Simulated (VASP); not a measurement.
# Sb: electron bands

Antimony (Sb), trigonal, space group R3̄m (No. 166); a = 4.308 Å and c = 11.274 Å. The bands below were computed with PBE and spin–orbit coupling in VASP (10 × 10 × 10 k-points). Zero is the Fermi level.

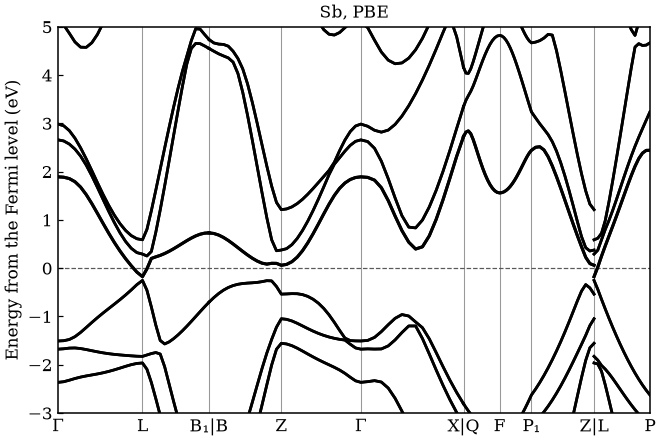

There is no gap: one band passes through the Fermi level on the path, each holding both spins. It runs from −0.18 eV at L to 2.84 eV between Q and F (about 13 % of the way from Q).

The run (VASP, SCF and bands, PBE, spin-orbit, Sb, 2 atoms, k-mesh 10×10×10, cutoff 400 eV) took 5.2 min on 2 MPI ranks of Intel Xeon Platinum 8259CL at 2.50GHz (Skylake/Cascade Lake), shared host.
